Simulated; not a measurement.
# HfRu: substituted relatives, part 2 of 3

The structure type of HfRu is kept and its elements are changed: Ru → Os; Hf → Ti, Ru → Fe. Wanted are volume, gap and formation energy of each.

DFT PBEsol, scalar-relativistic, plane waves, PAW.

### Step 6. A first look at the start (TiFe)

File input.yaml:

```yaml
crystal:
  lattice:
    - [3.0064919761, 0.0, 0.0]
    - [0.0, 3.0064919761, 0.0]
    - [0.0, 0.0, 3.0064919761]
  atoms:
    - { symbol: Ti, position: [0.0, 0.0, 0.0] }
    - { symbol: Fe, position: [0.5, 0.5, 0.5], spin: 4.0 }
basis:
  ecutwfc: 420
kpoints:
  mp_grid: { grid: [6, 6, 6] }
hamiltonian:
  xc: pbesol
scf:
  occupations: { method: gaussian, width: 0.1 }
  lower_state_search: "off"
output:
  forces: true
  stress: true
  eigenvalues: true
  populations: true
magnetization:
  spin_polarized: true
```

Started as:

```sh
dft run input.yaml --threads 1 --pin off --max-ram 2560MiB --backend cpu --events-out ev --progress --plain --runs-dir out
```

What it wrote, cut to the lines that bear on the results:

```text
Warning: RAYON_NUM_THREADS=1 ignored (pool sized by the plan → 1); use --threads N
[...]
Pseudopotentials: kind: paw
Pseudopotential: Ti, paw, valence charge 12, recommended cutoff 420 eV (normal), Ti.paw
Pseudopotential: Fe, paw, valence charge 16, recommended cutoff 420 eV (normal), Fe.paw
Functional definition: PBEsol
[...]
Crystal: 2 atoms, lattice volume = 27.176 Å³
[...]
  atom   2  Fe     0.00000000     0.00000000    -0.00000000
[...]
--- Stress (GPa, compression-positive) ---
      -15.405943       0.000000       0.000000
        0.000000     -15.405943       0.000000
        0.000000       0.000000     -15.405943
  P = ⅓ Tr σ = -15.4059 GPa (-154.059 kbar)
--- Band table (eV; the first three rows and the last of 40) ---
[... band rows left out ...]
[...]
--- Löwdin populations: 2 sites ---
  site symbol       q [e]    m [muB]
     0     Ti     11.7239    -0.0837
     1     Fe     15.9291     0.1413
  spilling = 0.012395 (of n_electrons = 28.000000)
```

Run time: 4.1 s. Hardware: 1 thread of Arm Neoverse V1, shared host; peak memory 0.29 GiB.

By site:

| atom | moment in the atom's sphere (μB) | Löwdin electrons |
| --- | --- | --- |
| Ti1 | -0.06 | 11.72 |
| Fe2 | 0.14 | 15.93 |

The Löwdin counts miss 0.35 of the 28 electrons, which the atomic orbitals do not span, so they are no charges.

Read-out: pressure -15.4 GPa, largest force 0.00 eV/Å, gap on this mesh none (metal). With stress or forces this large, a rough relaxation on a coarse mesh goes ahead of the careful one.

### Step 7. Rough relaxation on the coarse mesh (TiFe)

input.yaml, as its differences from that of step 6:

```diff
@@ -7,3 +7,3 @@
     - { symbol: Ti, position: [0.0, 0.0, 0.0] }
-    - { symbol: Fe, position: [0.5, 0.5, 0.5], spin: 4.0 }
+    - { symbol: Fe, position: [0.5, 0.5, 0.5], spin: 0.15 }
 basis:
@@ -16,3 +16,2 @@
   occupations: { method: gaussian, width: 0.1 }
-  lower_state_search: "off"
 output:
@@ -24 +23,6 @@
   spin_polarized: true
+relax:
+  adjacent_minimum: "off"
+  f_tol: 0.05
+  max_steps: 60
+  cell: { stress_tol: 0.5 }
```

Started as:

```sh
dft run input.yaml --threads 1 --pin off --max-ram 2560MiB --backend cpu --events-out ev --progress --plain --runs-dir out
```

What it wrote:

```text
Warning: RAYON_NUM_THREADS=1 ignored (pool sized by the plan → 1); use --threads N
Engine: dft, aarch64-unknown-linux-gnu
Pseudopotentials: kind: paw
Pseudopotential: Ti, paw, valence charge 12, recommended cutoff 420 eV (normal), Ti.paw
Pseudopotential: Fe, paw, valence charge 16, recommended cutoff 420 eV (normal), Fe.paw
Functional definition: PBEsol
  exchange = pbesol_x
  correlation = pbesol_c
Crystal: 2 atoms, lattice volume = 27.176 Å³
Basis set: ecut = 420 eV, 515 PW (Γ), exchange–correlation on 48×48×48 points (8 copies of the dense FFT grid, shifted against one another)
Bands: 19, of which v1, the nominal top of the filled ones, is band 14 counted from 1 (13 counted from 0)
Symmetry: 48 space group operations
Space group: Pm-3m (ITA 221), of the structure as read, at distance tolerance 3.0e-5 Å
Magnetic group: BNS 221.92 (UNI 1594), of the structure as read, at distance tolerance 3.0e-5 Å
k-points: 20 of 216
Non-local potential: Ti, projectors of the file, l = 0: 3, l = 1: 2, l = 2: 3, l = 3: 1
Non-local potential: Fe, projectors of the file, l = 0: 3, l = 1: 2, l = 2: 3, l = 3: 1
PAW form: soft (Blöchl's): semilocal exchange-correlation on the pseudo side does not see the compensation charge
PAW frozen core: Ti, regenerated for the run's functional, and the local potential with it (the file was generated under x = pbe(κ = 0.804, μ = 0.2195149727645171), c = pbe(β = 0.06672455060314922))
PAW frozen core: Fe, regenerated for the run's functional, and the local potential with it (the file was generated under x = pbe(κ = 0.804, μ = 0.2195149727645171), c = pbe(β = 0.06672455060314922))
PAW one-centre angular grid: Ti, 590 points (default); XC on 64 Gauss nodes
PAW one-centre angular grid: Fe, 590 points (default); XC on 64 Gauss nodes
Initial density: superposition of atomic densities (chi_scale 0.1, normalization cell)
Starting moments: Σ|m| = 0.15 μB on 1 of 2 sites
Initial wavefunctions: pseudopotential atomic-orbital guess
Functional: x = pbesol(κ = 0.804, μ = 0.12345679012345678), c = pbesol(β = 0.046)
SCF iter   1: F=—  HF=-6923.884542 eV  |F-HF|=—  |Δ(HF+E_count)|=         —  Δρ=6.81e-2 (↑6.81e-2 ↓6.19e-2)  dr2=2.80e0  dr2_m=4.27e-3  M=0.021 μB ∫|m|=0.160 μB  β_m=0.30  ethr=3.10e-3  ⟨swp⟩=3.8  Hψ=2880  notcnv=0
Mixer restart at iter 1: flushing history
preconditioner: auto → none  [insulator: Δε(μ)=0.169 eV  Ē_g=4.457 eV  σ=0.100 eV  W_gap=0.71  n_scr=6 (ndim 8)  ℏωp=24.7 eV  f_vac=0.000  D(μ)=0.34/eV (n_scr^D=0)  ε∞_Penn≈31.7]
SCF iter   2: F=—  HF=-6922.508834 eV  |F-HF|=—  |Δ(HF+E_count)|=    1.38e0  Δρ=3.45e-2 (↑3.28e-2 ↓3.45e-2)  dr2=1.11e0  dr2_m=1.49e-3  M=0.029 μB ∫|m|=0.166 μB  β_m=0.29  ethr=3.10e-3  ⟨swp⟩=2.2  Hψ=1747  notcnv=0  defer=25
SCF iter   3: F=—  HF=-6923.184476 eV  |F-HF|=—  |Δ(HF+E_count)|=   6.76e-1  Δρ=1.94e-2 (↑1.94e-2 ↓1.88e-2)  dr2=1.58e-1  dr2_m=1.13e-3  M=0.025 μB ∫|m|=0.167 μB  β_m=0.29  ethr=3.10e-3  ⟨swp⟩=2.3  Hψ=1328  notcnv=0  defer=24
SCF iter   4: F=—  HF=-6923.238067 eV  |F-HF|=—  |Δ(HF+E_count)|=         —  Δρ=1.11e-2 (↑1.00e-2 ↓1.11e-2)  dr2=4.80e-2  dr2_m=3.02e-3  M=0.022 μB ∫|m|=0.111 μB  β_m=0.29  ethr=5.64e-4  ⟨swp⟩=2.1  Hψ=1179  notcnv=0  defer=20
Mixer restart at iter 4: flushing history
SCF iter   5: F=—  HF=-6923.367938 eV  |F-HF|=—  |Δ(HF+E_count)|=   1.30e-1  Δρ=7.06e-3 (↑7.01e-3 ↓7.06e-3)  dr2=1.22e-2  dr2_m=1.74e-3  M=0.021 μB ∫|m|=0.108 μB  β_m=0.46  ethr=1.72e-4  ⟨swp⟩=2.0  Hψ=1162  notcnv=0  defer=20
SCF iter   6: F=—  HF=-6923.454982 eV  |F-HF|=—  |Δ(HF+E_count)|=   8.70e-2  Δρ=9.99e-3 (↑8.32e-3 ↓9.99e-3)  dr2=1.07e-1  dr2_m=2.19e-4  M=0.025 μB ∫|m|=0.112 μB  β_m=0.32  ethr=4.34e-5  ⟨swp⟩=2.0  Hψ=925  notcnv=0  defer=20  recentre
SCF iter   7: F=—  HF=-6923.510275 eV  |F-HF|=—  |Δ(HF+E_count)|=   5.53e-2  Δρ=2.18e-3 (↑1.63e-3 ↓2.18e-3)  dr2=4.17e-3  dr2_m=4.87e-5  M=0.025 μB ∫|m|=0.113 μB  β_m=0.44  ethr=4.34e-5  ⟨swp⟩=2.0  Hψ=1412  notcnv=0  defer=20
SCF iter   8: F=—  HF=-6923.534589 eV  |F-HF|=—  |Δ(HF+E_count)|=   2.43e-2  Δρ=2.54e-3 (↑2.54e-3 ↓1.41e-3)  dr2=5.25e-3  dr2_m=9.75e-5  M=0.031 μB ∫|m|=0.123 μB  β_m=0.69  ethr=1.49e-5  ⟨swp⟩=1.8  Hψ=1155  notcnv=0  defer=19
SCF iter   9: F=—  HF=-6923.541487 eV  |F-HF|=—  |Δ(HF+E_count)|=   6.90e-3  Δρ=2.17e-3 (↑2.17e-3 ↓5.75e-4)  dr2=2.35e-3  dr2_m=1.93e-4  M=0.037 μB ∫|m|=0.144 μB  β_m=0.80  ethr=1.49e-5  ⟨swp⟩=2.0  Hψ=1006  notcnv=0  defer=19
SCF iter  10: F=—  HF=-6923.542659 eV  |F-HF|=—  |Δ(HF+E_count)|=   1.17e-3  Δρ=1.55e-3 (↑4.15e-4 ↓1.55e-3)  dr2=1.24e-3  dr2_m=8.67e-5  M=0.045 μB ∫|m|=0.194 μB  β_m=0.92  ethr=8.39e-6  ⟨swp⟩=2.2  Hψ=1191  notcnv=0  defer=21
SCF iter  11: F=—  HF=-6923.542798 eV  |F-HF|=—  |Δ(HF+E_count)|=   1.39e-4  Δρ=3.96e-4 (↑2.01e-4 ↓3.96e-4)  dr2=3.16e-5  dr2_m=1.85e-5  M=0.047 μB ∫|m|=0.218 μB  β_m=0.96  ethr=4.42e-6  ⟨swp⟩=1.7  Hψ=885  notcnv=0  defer=21
SCF iter  12: F=—  HF=-6923.542805 eV  |F-HF|=—  |Δ(HF+E_count)|=   6.45e-6  Δρ=2.23e-4 (↑2.23e-4 ↓9.60e-5)  dr2=3.12e-5  dr2_m=1.37e-6  M=0.047 μB ∫|m|=0.233 μB  β_m=0.90  ethr=1.13e-7  ⟨swp⟩=2.0  Hψ=995  notcnv=0  defer=21
SCF iter  13: F=—  HF=-6923.542808 eV  |F-HF|=—  |Δ(HF+E_count)|=   2.89e-6  Δρ=1.83e-5 (↑2.45e-6 ↓1.83e-5)  dr2=1.13e-7  dr2_m=2.01e-8  M=0.047 μB ∫|m|=0.230 μB  β_m=0.93  ethr=1.11e-7  ⟨swp⟩=1.9  Hψ=904  notcnv=0  defer=21
SCF iter  14: F=—  HF=-6923.542808 eV  |F-HF|=—  |Δ(HF+E_count)|=   2.51e-8  Δρ=1.08e-5 (↑1.08e-5 ↓1.62e-6)  dr2=3.94e-8  dr2_m=6.62e-9  M=0.047 μB ∫|m|=0.231 μB  β_m=0.91  ethr=4.03e-10  ⟨swp⟩=2.0  Hψ=974  notcnv=0  defer=21
SCF iter  15: F=—  HF=-6923.542808 eV  |F-HF|=—  |Δ(HF+E_count)|=   4.17e-9  Δρ=6.08e-7 (↑1.60e-7 ↓6.08e-7)  dr2=1.19e-10  dr2_m=3.15e-11  M=0.047 μB ∫|m|=0.230 μB  β_m=0.89  ethr=1.41e-10  ⟨swp⟩=1.6  Hψ=890  notcnv=0  defer=21
SCF iter  16: F=-6923.542808 eV  HF=-6923.542808 eV  |F-HF|=4.86e-9  |Δ(HF+E_count)|=  2.56e-10  Δρ=2.42e-6 (↑2.42e-6 ↓1.67e-6)  dr2=5.14e-9  dr2_m=4.21e-11  M=0.047 μB ∫|m|=0.231 μB  ethr=1.00e-12  ⟨swp⟩=3.5  Hψ=2278  notcnv=0
SCF 1 converged in 16 iterations: F = -6923.542808 eV  dr2 = 5.14e-9
relax step   1: F+E_penalty+E_count = -6923.54280777 eV  Δ(F+E_penalty+E_count) = +0.000e0 eV  max|allowed force component| = 3.787e-29 eV/Å  Δτ_max = 0.0000 Å  P = -15.406 GPa  Ω = 27.176 Å³  (16 SCF iters, dr2 threshold 1.00e-7 eV, accepted)
[... 21 lines left out ...]
relax step   2: F+E_penalty+E_count = -6923.65972819 eV  Δ(F+E_penalty+E_count) = -1.169e-1 eV  max|allowed force component| = 8.677e-30 eV/Å  Δτ_max = 0.0000 Å  P = +2.346 GPa  Ω = 24.619 Å³  energy of the carried Pulay correction = +8.124e-4 eV  (13 SCF iters, dr2 threshold 2.00e-7 eV, accepted)
[... 17 lines left out ...]
relax step   3: F+E_penalty+E_count = -6923.66157048 eV  Δ(F+E_penalty+E_count) = -1.842e-3 eV  max|allowed force component| = 3.787e-29 eV/Å  Δτ_max = 0.0000 Å  P = -0.309 GPa  Ω = 24.929 Å³  energy of the carried Pulay correction = +7.097e-4 eV  (12 SCF iters, dr2 threshold 2.00e-7 eV, accepted)
[... 15 lines left out ...]
relax step   4: F+E_penalty+E_count = -6923.66100602 eV  Δ(F+E_penalty+E_count) = +5.645e-4 eV  max|allowed force component| = 5.469e-29 eV/Å  Δτ_max = 0.0000 Å  P = -0.313 GPa  Ω = 24.929 Å³  stress off target by 3.13e-1 GPa  SCF on the basis re-selected at this cell (its energy is not comparable with the rows above)  (10 SCF iters)
basis re-selected at this cell: Δ(F+E_penalty+E_count) = +5.645e-4 eV, ΔP = -0.004 GPa vs the last step (what re-selecting the basis moved, of the pressure what is left beyond the Pulay correction that the steps carried, after the strain that the cell walked since its last selection, with what the two solves' SCF thresholds leave and, on support functions, any second-order correction that the steps lacked; it is no measure of the basis error at this ecutwfc). The dense FFT grid was sized anew with the basis: this SCF ran on 20×20×20 points, the steps before it on 24×24×24, so part of this shift can come from that change (see relax.cell in the input reference). This SCF's stress stands 3.13e-1 GPa from its target on what of the cell is left free (relax.cell.stress_tol is 5.00e-1 GPa) and its largest allowed force component is 5.47e-29 eV/Å (relax.f_tol is 5.00e-2 eV/Å): within both
SCF converged after 10 iterations
Magnetization: 0.0497 μB (14.0248 up, 13.9752 down)
Absolute magnetization: 0.1817 μB (∫|ρ↑−ρ↓|, with the PAW one-centre terms)
Spin contamination: 0.0086 ħ² per cell (⟨S²⟩ above its minimum at these occupations)
Per-site moments (μB) at R_I (Å): [(-0.04173966578347113, 1.0435673029895274), (0.11465413283604639, 1.0435673029895274)]
Free energy (F): -6923.661006 eV
Harris-Foulkes:  -6923.661006 eV  (|F-HF|=5.95e-10)
Internal energy: -6923.654210 eV  (E = F + TS)
E sigma→0 (E₀):  -6923.657608 eV
Entropy (-TS):   -0.006796 eV (-3.398 meV/atom)
Fermi energy:    17.995983 eV
--- Per-component energies (eV) ---
  E_band       = -324.952926
  E_kinetic    = 631.758011
  E_local      = -2863.509327  (includes V_loc(G=0)·N_el)
  E_nonlocal   = 223.239865
  E_hartree    = 1213.224439
  E_xc         = -216.869035
  E_vxc        = -276.998504  (∫ρ·V_xc dr)
  E_paw        = -2355.661399  (= ΣΔE_a)
  E_vpaw       = -465.893898  (= ΣTr[D̂ρ^β])
  E_aug_tail   = 0.000965  (compensation charges beyond the density's cutoff)
  E_ewald      = -3556.156317
  E_core_change = 0.318586  (= ΣΔE_core)
  E_smearing   = -0.006796  (= −TS)
  E_closure    = 0.000000  (closes the sum)
  Σ components = -6923.661006   (vs F -6923.661006, Δ=0.00e0)
--- Forces (eV/Å), atoms counted from 1 ---
  atom   1  Ti     0.00000000     0.00000000     0.00000000
  atom   2  Fe    -0.00000000    -0.00000000    -0.00000000
  max |Σ_I F_I| component: 1.09e-28 eV/Å
--- Stress (GPa, compression-positive) ---
       -0.312878       0.000000       0.000000
        0.000000      -0.312878      -0.000000
        0.000000      -0.000000      -0.312878
  P = ⅓ Tr σ = -0.3129 GPa (-3.129 kbar)
--- Band table (eV; the first three rows and the last of 40) ---
  k-point 0 ↑: bands = ["-68.7007", "-38.5141", "-34.8876", "-34.8876", "-34.8876", "-14.7045", "-14.7045", "-14.7045", "10.4130", "14.0241", "14.0241", "16.9225", "16.9225", "16.9225", "19.2978", "19.2978", "21.3721", "21.3721", "21.3721"]
  k-point 1 ↑: bands = ["-68.6998", "-38.5070", "-34.8957", "-34.8863", "-34.8863", "-14.8045", "-14.6986", "-14.6986", "10.9934", "14.3009", "14.3150", "16.8848", "16.8848", "17.0468", "18.9435", "19.4149", "20.6176", "20.6176", "21.2113"]
  k-point 2 ↑: bands = ["-68.6978", "-38.4927", "-34.9117", "-34.8836", "-34.8836", "-15.0005", "-14.6867", "-14.6867", "12.5256", "14.7762", "15.0451", "16.8477", "16.8477", "17.3285", "18.0355", "19.3493", "19.4547", "19.4547", "20.8564"]
  k-point 19 ↓: bands = ["-68.5519", "-38.4308", "-34.7937", "-34.7937", "-34.7937", "-15.0386", "-15.0386", "-15.0386", "15.8334", "15.8334", "15.8334", "15.9878", "15.9878", "15.9878", "18.1544", "18.1544", "21.6642", "21.6642", "26.6680"]
--- Relaxed structure (3 steps of the walk, 3 accepted, 1 SCFs on fresh bases) ---
  F+E_penalty+E_count = -6923.66100602 eV   max|allowed force component| = 5.469e-29 eV/Å   (the final SCF, on the basis selected at the relaxed cell)
  cell:  # Å, volume = 24.9286 Å³
    - [2.9212308523563415, 3.209883240645393e-34, -2.5679065925163143e-34]
    - [8.345696425678021e-34, 2.9212308523563415, 1.2839532962581572e-34]
    - [-2.5679065925163143e-34, 1.2839532962581572e-34, 2.9212308523563415]
  atoms:
    - { symbol: Ti, position: [-9.075030887289067e-35, 1.3345633657773931e-36, -2.427556620709571e-48] }
    - { symbol: Fe, position: [0.5000000000000001, 0.5000000000000001, 0.5000000000000001] }
--- Löwdin populations: 2 sites ---
  site symbol       q [e]    m [muB]
     0     Ti     11.7464    -0.0602
     1     Fe     15.9326     0.1175
  spilling = 0.011462 (of n_electrons = 28.000000)
```

It took 11 s on 1 thread of Arm Neoverse V1, shared host; peak memory 0.31 GiB.

Step by step:

| step | E - E(step 1) (eV/cell) | largest force component (eV/Å) | pressure (GPa) | volume (Å³) |
| --- | --- | --- | --- | --- |
| 1 | 0.0000 | 0.0000 | -15.41 | 27.18 |
| 2 | -0.1169 | 0.0000 | 2.35 | 24.62 |
| 3 | -0.1188 | 0.0000 | -0.31 | 24.93 |
| 4 | -0.1182 | 0.0000 | -0.31 | 24.93 |

Step 1 is the start. Step 4 repeats the geometry before it on a plane-wave basis chosen anew for that cell, so its energy need not be comparable with the rows above.

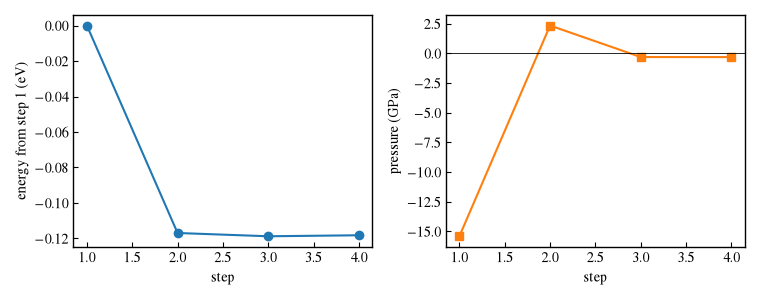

Energy and pressure along the relaxation.

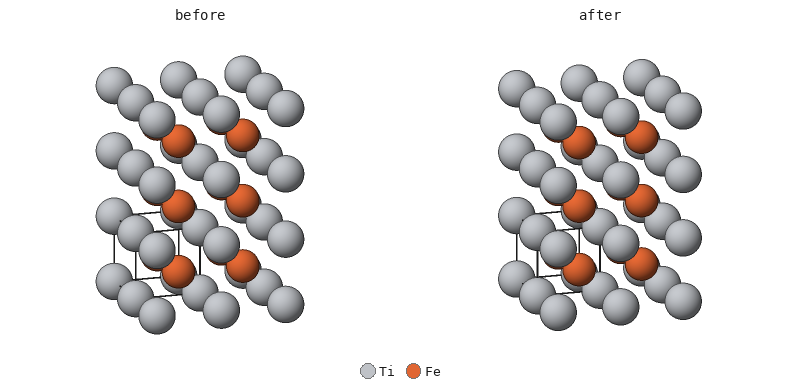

Before and after, at one scale.

|  | before | after | change |
| --- | --- | --- | --- |
| a (Å) | 3.006 | 2.921 | -2.8 % |
| b (Å) | 3.006 | 2.921 | -2.8 % |
| c (Å) | 3.006 | 2.921 | -2.8 % |
| volume (Å³/atom) | 13.59 | 12.46 | -8.3 % |
| shortest distance (Å) | 2.604 | 2.530 | -2.8 % |
| space group (0.01 Å) | Pm-3m | Pm-3m | same |

The run keeps the 48 symmetry operations of the start, so it could not have lowered the symmetry.

Per atom:

| atom | moment in the atom's sphere (μB) | Löwdin electrons |
| --- | --- | --- |
| Ti1 | -0.04 | 11.75 |
| Fe2 | 0.11 | 15.93 |

The Löwdin counts miss 0.32 of the 28 electrons, which the atomic orbitals do not span, so they are no charges.

### Step 8. The relaxation (TiFe)

File input.yaml:

```yaml
crystal:
  lattice:
    - [2.9212308524, 0.0, 0.0]
    - [0.0, 2.9212308524, 0.0]
    - [0.0, 0.0, 2.9212308524]
  atoms:
    - { symbol: Ti, position: [0.0, 0.0, 0.0] }
    - { symbol: Fe, position: [0.5, 0.5, 0.5], spin: 0.13 }
basis:
  ecutwfc: 420
kpoints:
  mp_grid: { grid: [14, 14, 14] }
hamiltonian:
  xc: pbesol
scf:
  occupations: { method: gaussian, width: 0.1 }
output:
  forces: true
  stress: true
  eigenvalues: true
  populations: true
  write_density: true
  write_potential: true
  elf: true
  volumetric_format: npy
magnetization:
  spin_polarized: true
relax:
  adjacent_minimum: "off"
  f_tol: 0.01
  max_steps: 60
  cell: { stress_tol: 0.1 }
```

Started as:

```sh
dft run input.yaml --threads 1 --pin off --max-ram 2560MiB --backend cpu --events-out ev --progress --plain --runs-dir out
```

What it wrote, cut to the lines that bear on the results:

```text
Warning: RAYON_NUM_THREADS=1 ignored (pool sized by the plan → 1); use --threads N
[...]
Pseudopotentials: kind: paw
Pseudopotential: Ti, paw, valence charge 12, recommended cutoff 420 eV (normal), Ti.paw
Pseudopotential: Fe, paw, valence charge 16, recommended cutoff 420 eV (normal), Fe.paw
Functional definition: PBEsol
[...]
Crystal: 2 atoms, lattice volume = 24.929 Å³
Basis set: ecut = 420 eV, 461 PW (Γ), exchange–correlation on 40×40×40 points (8 copies of the dense FFT grid, shifted against one another)
[...]
WARN: the starting moments were not kept: the SCF closed with an absolute magnetisation of 3.8e-6 μB, where they sum to 0.13 μB in size (1 site). That is at most 0.1 of that sum. Measured as dr2_m measures the in/out step, that magnetisation stands 9.8e-12 eV from none, at or under the [...]
  F+E_penalty+E_count = -6923.69782218 eV   max|allowed force component| = 7.165e-30 eV/Å   (the final SCF, on the basis selected at the relaxed cell)
  cell:  # Å, volume = 24.8152 Å³
    - [2.9167954705745682, -2.4074124304840445e-35, 3.209883240645393e-35]
    - [-2.4074124304840445e-35, 2.9167954705745682, -8.024708101613482e-36]
    - [0.0, -8.024708101613482e-36, 2.9167954705745682]
  atoms:
    - { symbol: Ti, position: [-1.3185742871399202e-34, 1.3735148824374168e-35, 2.747029764874834e-36] }
    - { symbol: Fe, position: [0.5, 0.5, 0.5] }
--- Löwdin populations: 2 sites ---
  site symbol       q [e]    m [muB]
     0     Ti     11.7364    -0.0000
     1     Fe     15.9542     0.0000
  spilling = 0.011048 (of n_electrons = 28.000000)
```

Wall time 32 s (1 thread of Arm Neoverse V1, shared host); peak memory 0.4 GiB.

Step by step:

| step | energy from step 1 (eV/cell) | largest force component (eV/Å) | pressure (GPa) | volume (Å³) |
| --- | --- | --- | --- | --- |
| 1 | 0.0000 | 0.0000 | -1.04 | 24.93 |
| 2 | -0.0004 | 0.0000 | -0.09 | 24.82 |
| 3 | -0.0004 | 0.0000 | -0.10 | 24.82 |

Step 1 is the start. Step 3 repeats the geometry before it on a plane-wave basis chosen anew for that cell, so its energy need not be comparable with the rows above.

|  | before | after | change |
| --- | --- | --- | --- |
| a (Å) | 2.921 | 2.917 | -0.2 % |
| b (Å) | 2.921 | 2.917 | -0.2 % |
| c (Å) | 2.921 | 2.917 | -0.2 % |
| volume (Å³/atom) | 12.46 | 12.41 | -0.5 % |
| shortest distance (Å) | 2.530 | 2.526 | -0.2 % |
| space group (0.01 Å) | Pm-3m | Pm-3m | same |

The run keeps the 48 symmetry operations of the start, so it could not have lowered the symmetry.

Per atom:

| atom | Löwdin electrons |
| --- | --- |
| Ti1 | 11.74 |
| Fe2 | 15.95 |

The Löwdin counts miss 0.31 of the 28 electrons, which the atomic orbitals do not span, so they are no charges.

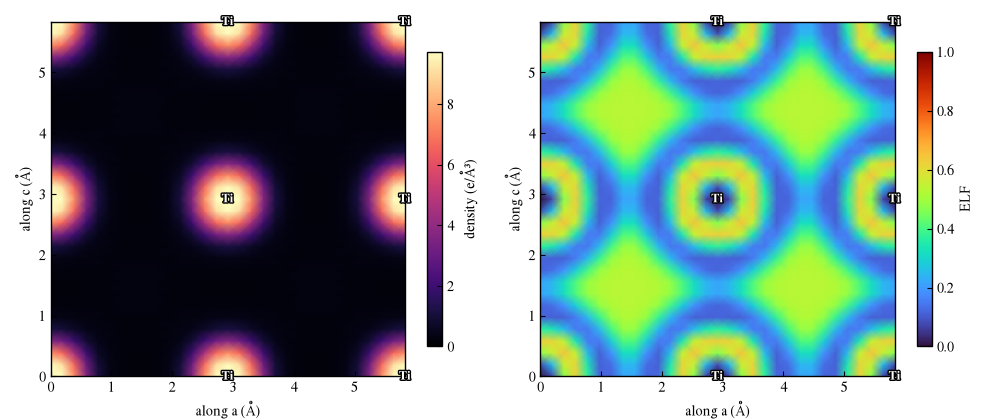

Density (left) and ELF (right) in a lattice plane of the grid's cell (edges 2.92 and 2.92 Å, at 0.000 of the third edge), which holds Ti. Only atoms in the plane are labelled. Both are smooth fields of the valence electrons: close to the nuclei they are not physical.

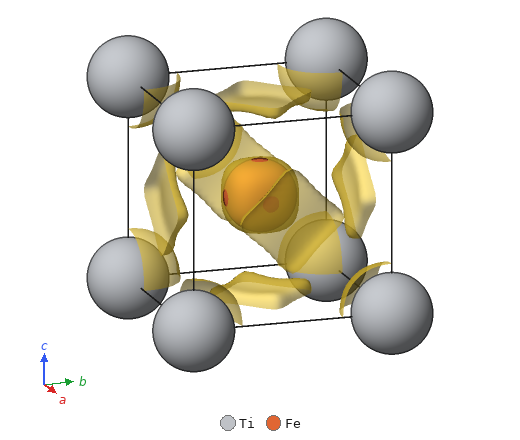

Surface of ELF = 0.47, drawn in one cell.

Outside the cores ELF peaks at 0.53 on the Fe–Fe line, 1.5 Å from Fe.

[end of part 2 of 3]
